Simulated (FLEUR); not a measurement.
# Magnetic state of Mn3GaC from several starts

A self-consistent run ends on one state, which hangs on the start. Several orders of Mn3GaC are started in FLEUR and their energies compared.

Calculated with FLEUR MaX-R8.1; PBE; all-electron FLAPW, Dirac cores, scalar-relativistic bands.

**1. Set-up**

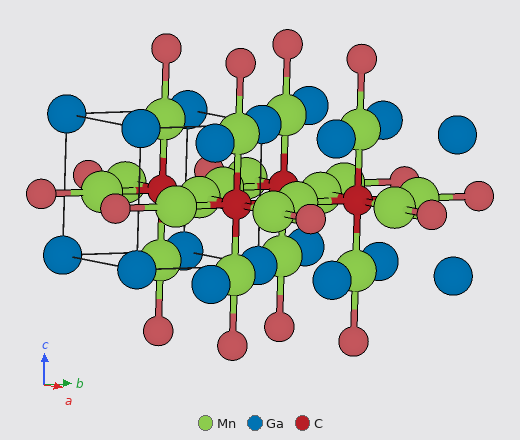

The cell as given, slightly off an axis (manganese green, gallium blue, carbon red). 2×2×1 cells are drawn. Some periodic images of atoms are drawn too.

Coordinates:

```xyz
5
Lattice="3.8960 0.0000 0.0000 0.0000 3.8960 0.0000 0.0000 0.0000 3.8960" Properties=species:S:1:pos:R:3 pbc="T T T"
Mn    0.0000    1.9480    1.9480
Mn    1.9480    0.0000    1.9480
Mn    1.9480    1.9480    0.0000
Ga    0.0000    0.0000    0.0000
C     1.9480    1.9480    1.9480
```

**2. Order 1, typed as ferro +++**

The parallel start comes first: it shows whether parallel moments hold.

inpgen writes inp.xml from crystal.txt; cutoffs, mixing, functional, smearing and local orbitals are then set in the file. The k list default-1 (kpts.xml, not shown) is a Γ-centred 8×8×8 mesh; where the ranks do not divide the number of points, some are split in two of half the weight.

File inp.xml:

```
<?xml version="1.0" encoding="UTF-8" standalone="no"?>
<fleurInput fleurInputVersion="0.39">
   <comment>
      Mn3GaC
   </comment>
   <calculationSetup>
      <cutoffs Kmax="4.4" Gmax="13.2" GmaxXC="13.2" numbands="0"/>
      <scfLoop itmax="90" minDistance="0.00002" maxIterBroyd="15" imix="Anderson" alpha="0.05" precondParam="0.0" spinf="2.0" sdNocoIR="T"/>
      <coreElectrons ctail="T" frcor="F" kcrel="0" coretail_lmax="0"/>
      <xcFunctional name="pbe" relativisticCorrections="F"/>
      <magnetism jspins="2"/>
      <soc l_soc="F" theta="0.0" phi="0.0" spav="F"/>
      <expertModes spex="0" secvar="F"/>
      <geometryOptimization l_f="F" forcealpha="1.0" forcemix="BFGS" epsdisp="0.00001" epsforce="0.00001"/>
      <ldaU l_linMix="F" mixParam="0.05" spinf="1.0"/>
   </calculationSetup>
   <cell>
      <bzIntegration valenceElectrons="62.0" mode="hist" fermiSmearingEnergy="0.00183747">
         <kPointListSelection listName="default-1"/>
         <xi:include xmlns:xi="http://www.w3.org/2001/XInclude" href="kpts.xml"> </xi:include>
      </bzIntegration>
      <xi:include xmlns:xi="http://www.w3.org/2001/XInclude" href="sym.xml"> </xi:include>
      <bulkLattice scale="1.0">
         <bravaisMatrix>
            <row-1>    7.3623729814415997     0.0000000000000000     0.0000000000000000</row-1>
            <row-2>    0.0000000000000000     7.3623729814415997     0.0000000000000000</row-2>
            <row-3>    0.0000000000000000     0.0000000000000000     7.3623729814415997</row-3>
         </bravaisMatrix>
      </bulkLattice>
   </cell>
   <atomSpecies>
      <species name="Manganese 3.502" element="Mn" atomicNumber="25">
         <mtSphere radius="2.29" gridPoints="757" logIncrement="0.016"/>
         <atomicCutoffs lmax="8" lnonsphr="6"/>
         <electronConfig flipSpins="F">
            <coreConfig>(1s1/2) (2s1/2) (2p1/2) (2p3/2)</coreConfig>
            <valenceConfig>(3s1/2) (3p1/2) (3p3/2) (4s1/2) (3d3/2) (3d5/2)</valenceConfig>
            <stateOccupation state="(3d3/2)" spinUp="1.251" spinDown="0.749"/>
            <stateOccupation state="(3d5/2)" spinUp="3.0" spinDown="0.0"/>
         </electronConfig>
         <energyParameters s="4" p="4" d="3" f="4"/>
         <lo type="SCLO" l="0" n="3" eDeriv="0"/>
         <lo type="SCLO" l="1" n="3" eDeriv="0"/>
      </species>
      <species name="Gallium (Ga)" element="Ga" atomicNumber="31">
         <mtSphere radius="2.78" gridPoints="919" logIncrement="0.014"/>
         <atomicCutoffs lmax="10" lnonsphr="8"/>
         <electronConfig flipSpins="F">
            <coreConfig>(1s1/2) (2s1/2) (2p1/2) (2p3/2) (3s1/2) (3p1/2) (3p3/2)</coreConfig>
            <valenceConfig>(4s1/2) (3d3/2) (3d5/2) (4p1/2) (4p3/2)</valenceConfig>
            <stateOccupation state="(4p1/2)" spinUp="0.166667" spinDown="0.166667"/>
            <stateOccupation state="(4p3/2)" spinUp="0.333333" spinDown="0.333333"/>
         </electronConfig>
         <energyParameters s="4" p="4" d="3" f="4"/>
      </species>
      <species name="Carbon (C)" element="C" atomicNumber="6">
         <mtSphere radius="1.3" gridPoints="431" logIncrement="0.024"/>
         <atomicCutoffs lmax="6" lnonsphr="4"/>
         <electronConfig flipSpins="F">
            <coreConfig>(1s1/2)</coreConfig>
            <valenceConfig>(2s1/2) (2p1/2) (2p3/2)</valenceConfig>
            <stateOccupation state="(2p1/2)" spinUp="0.333333" spinDown="0.333333"/>
            <stateOccupation state="(2p3/2)" spinUp="0.666667" spinDown="0.666667"/>
         </electronConfig>
         <energyParameters s="2" p="2" d="3" f="4"/>
      </species>
   </atomSpecies>
   <atomGroups>
      <atomGroup species="Manganese 3.502">
         <relPos label="                   1">.0000000000 1.000/2.000 1.000/2.000</relPos>
         <relPos label="                   2">1.000/2.000 .0000000000 1.000/2.000</relPos>
         <relPos label="                   3">1.000/2.000 1.000/2.000 .0000000000</relPos>
         <force calculate="T" relaxXYZ="TTT"/>
      </atomGroup>
      <atomGroup species="Gallium (Ga)">
         <relPos label="                   4">.0000000000 .0000000000 .0000000000</relPos>
         <force calculate="T" relaxXYZ="TTT"/>
      </atomGroup>
      <atomGroup species="Carbon (C)">
         <relPos label="                   5">1.000/2.000 1.000/2.000 1.000/2.000</relPos>
         <force calculate="T" relaxXYZ="TTT"/>
      </atomGroup>
   </atomGroups>
   <output dos="F" band="F" slice="F">
      <bandDOS minEnergy="-.5*Htr" maxEnergy="0.5*Htr" sigma="0.015" storeEVData="T"/>
      <plotting iplot="0" polar="F">
         <plot TwoD="T" vec1="  1.0  0.0  0.0" vec2="  0.0  1.0  0.0" vec3="  0.0  0.0  1.0" zero="  0.0  0.0  0.0" file="plot"/>
      </plotting>
      <moessbauerParams electricFieldGradient="F" isomerShift="F" coreHyperfine="F" valenceHyperfine="F"/>
   </output>
</fleurInput>
```

File crystal.txt:

```
Mn3GaC
&input film=F cartesian=F /
3.89600000000  0.00000000000  0.00000000000
0.00000000000  3.89600000000  0.00000000000
0.00000000000  0.00000000000  3.89600000000
1.8897261246
1.0 1.0 1.0

5
25 0.00000000000  0.50000000000  0.50000000000 : 3.502
25 0.50000000000  0.00000000000  0.50000000000 : 3.502
25 0.50000000000  0.50000000000  0.00000000000 : 3.502
31 0.00000000000  0.00000000000  0.00000000000
6 0.50000000000  0.50000000000  0.50000000000

&kpt div1=8 div2=8 div3=8 gamma=T /
```

Launch:

```console
OMP_NUM_THREADS=1 inpgen -f crystal.txt > inpgen.log  # inp.xml is then edited as shown
OMP_NUM_THREADS=1 mpirun -n 2 fleur_MPI > fleur.log
```

The log of the run:

```text
Welcome to FLEUR        (www.flapw.de)
      MaX-Release 8.1          (www.max-centre.eu)

 ========== k-point set info ==========
 Selected k-point list: default-1
 k-point list type: mesh
 0 x 0 x 0
 Number of k points: 36

 ------------Calculation Setup---------------------------
 Number of MPI-tasks      :            2
 Number of PE/node        :            2
 Number of OMP-threads    :            1
 k-points in parallel     :            2
 pe's per k-point         :            1
 No of k-point loops      :           18
 Eigenvalue solver        :       lapack
 Number of basis functions:          622
 Approximate size of matrices (H+S) per k-point:         0.006 GB
 --------------------------------------------------------
 Iteration:     1   Distance:      22.57227515 me/bohr^3
 Iteration:     2   Distance:      18.97884121 me/bohr^3
 Iteration:     3   Distance:       9.83001858 me/bohr^3
 Iteration:     4   Distance:       9.57274212 me/bohr^3
 Iteration:     5   Distance:       7.76359772 me/bohr^3
 Iteration:     6   Distance:       5.98541831 me/bohr^3
 Iteration:     7   Distance:       5.30162060 me/bohr^3
 Iteration:     8   Distance:       5.12758410 me/bohr^3
 Iteration:     9   Distance:       4.97268256 me/bohr^3
 Iteration:    10   Distance:       1.35888817 me/bohr^3
[... 20 iterations left out ...]
 Iteration:    31   Distance:       0.00138225 me/bohr^3
 Iteration:    32   Distance:       0.00084257 me/bohr^3
 Iteration:    33   Distance:       0.00046461 me/bohr^3
 Iteration:    34   Distance:       0.00032060 me/bohr^3
 Iteration:    35   Distance:       0.00024315 me/bohr^3
 Iteration:    36   Distance:       0.00006499 me/bohr^3
 Iteration:    37   Distance:       0.00002387 me/bohr^3
 Iteration:    38   Distance:       0.00003793 me/bohr^3
 Iteration:    39   Distance:       0.00002857 me/bohr^3
 Iteration:    40   Distance:       0.00000221 me/bohr^3

 ********************************************************************
 Run finished successfully
 Stop message:
   all done
 ********************************************************************

--- out.xml (last complete iteration) ---
<iteration numberForCurrentRun="   40" overallNumber="   40">
         [... left out ...]
         <bandgap value="0.0305774895" units="eV"/>
         <sumValenceSingleParticleEnergies value="-31.4716135739" units="Htr"/>
         <FermiEnergy value="0.4342479478" units="Htr"/>
         <valenceDensity>
            <mtCharges spin="1">
               <mtCharge atomType="1" total="7.9207704" s="1.1472289" p="3.1812179" d="3.5687162" f="0.0180082"/>
               <mtCharge atomType="2" total="6.2539362" s="0.5545946" p="0.5892408" d="5.0603016" f="0.0345919"/>
               <mtCharge atomType="3" total="0.8654329" s="0.3194345" p="0.5361358" d="0.0088943" f="0.0008514"/>
            </mtCharges>
            <mtCharges spin="2">
               <mtCharge atomType="1" total="5.9187224" s="1.1411954" p="3.1809451" d="1.5716343" f="0.0189275"/>
               <mtCharge atomType="2" total="6.4180783" s="0.5965037" p="0.7513108" d="5.0399396" f="0.0229119"/>
               <mtCharge atomType="3" total="0.9794271" s="0.3332068" p="0.6388353" d="0.0067642" f="0.0005651"/>
            </mtCharges>
            <spinDependentCharge spin="1" total="33.8719507" interstitial="2.9902705" mtSpheres="30.8816802"/>
            <spinDependentCharge spin="2" total="28.1280493" interstitial="2.9743768" mtSpheres="25.1536725"/>
            <totalCharge value="62.0000000000"/>
         </valenceDensity>
         [... left out ...]
         <allElectronCharges>
            <spinDependentCharge spin="1" total="58.8719507" interstitial="2.9904487" mtSpheres="55.8815020"/>
            <spinDependentCharge spin="2" total="53.1280493" interstitial="2.9745569" mtSpheres="50.1534924"/>
            <totalCharge value="111.9999999843"/>
         </allElectronCharges>
         <magneticMomentsInMTSpheres units="muBohr">
            <globalMagMoment atomType="1" vec="0.00000   0.00000   2.00205"/>
            <localMagMoment atomType="1" vec="0.00000   0.00000   2.00205"/>
            <globalMagMoment atomType="2" vec="0.00000   0.00000  -0.16414"/>
            <localMagMoment atomType="2" vec="0.00000   0.00000  -0.16414"/>
            <globalMagMoment atomType="3" vec="0.00000   0.00000  -0.11399"/>
            <localMagMoment atomType="3" vec="0.00000   0.00000  -0.11399"/>
         </magneticMomentsInMTSpheres>
         <moessbauerParams unitsHFF="kG" unitsIS="e/bohr^3" unitsEFG="Htr/bohr^2">
         </moessbauerParams>
         <totalEnergy value="    -5458.2015456565" units="Htr">
            <sumOfEigenvalues value="    -3136.6979908169">
               <coreElectrons value="-3105.2263772430"/>
               <valenceElectrons value="-31.4716135739"/>
            </sumOfEigenvalues>
            <densityCoulombPotentialIntegral value="-8367.8296495225"/>
            <densityEffectivePotentialIntegral value="-8676.8806392485"/>
            <chargeDenXCDenIntegral value="-238.0731347901"/>
            <FockExchangeEnergyValence value="0.0000000000"/>
            <FockExchangeEnergyCore value="0.0000000000"/>
            <atomTypeDependentContributions atomType="1">
               <electronNucleiInteractionDifferentMTs value="4143.3413146026"/>
               <MadelungTerm value="-32.6545623277"/>
            </atomTypeDependentContributions>
            <atomTypeDependentContributions atomType="2">
               <electronNucleiInteractionDifferentMTs value="2345.6366320504"/>
               <MadelungTerm value="-8.7490922350"/>
            </atomTypeDependentContributions>
            <atomTypeDependentContributions atomType="3">
               <electronNucleiInteractionDifferentMTs value="41.0866806781"/>
               <MadelungTerm value="-4.9279526429"/>
            </atomTypeDependentContributions>
            <tkbTimesEntropy value="0.0018267123"/>
            <freeEnergy value="-5458.2033723688"/>
            <extrapolationTo0K value="-5458.2024590126"/>
         </totalEnergy>
         <densityConvergence units="me/bohr^3">
            <chargeDensity spin="1" distance="0.0000014500"/>
            <chargeDensity spin="2" distance="0.0000010988"/>
            <overallChargeDensity distance="0.0000013192"/>
            <spinDensity distance="0.0000022090"/>
         </densityConvergence>
      </iteration>
```

Elapsed: 4.3 min, on 2 MPI ranks of Arm Neoverse V1, shared host; peak memory 0.18 GiB.

Spin moment in the muffin-tin sphere by atom:

```csv
atom,spin moment in the muffin-tin sphere (μB)
Mn1,2.00
Mn2,2.00
Mn3,2.00
Ga4,-0.16
C5,-0.11
```

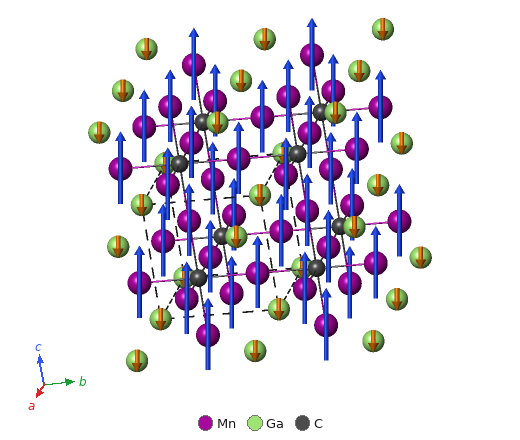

Spin moment in the muffin-tin sphere as arrows, the longest 2.00 μB. Up and down stand for the sign. Arrows give size and sign along the axis of quantisation, drawn up and down the page. Each arrow also spans its atom, so small moments look longer than they are. The two directions have two colours. 2×2×2 cells are drawn. Some periodic images of atoms are drawn too.

This step gave:

```
free energy                                                       : -148525.2802 eV
program's band gap on this mesh (in a metal only a level spacing) : 0.03058 eV
magnetization                                                     : 5.744 μB
final state                                                       : ferromagnetic, with opposed induced moments
```

After 40 cycles the largest moment stands at 2.00 μB.

(Continued in part 2 of 3.)

[Logs and program files are shortened in this print: banners, set-up blocks, solver, clock and traceback lines can be left out without a mark of their own.]

[Logs are printed without paths, hosts, clocks, repeated set-up lines and the standing remarks that a program may print on its own settings, such as how far it seeks lower states.]

[Hosts, paths, dates, database ids (printed as entryN), source tags and the programs' standing remarks are cut or masked in the printed files.]

[Where a cell is said to come from a database of computed structures, the database is the Materials Project.]
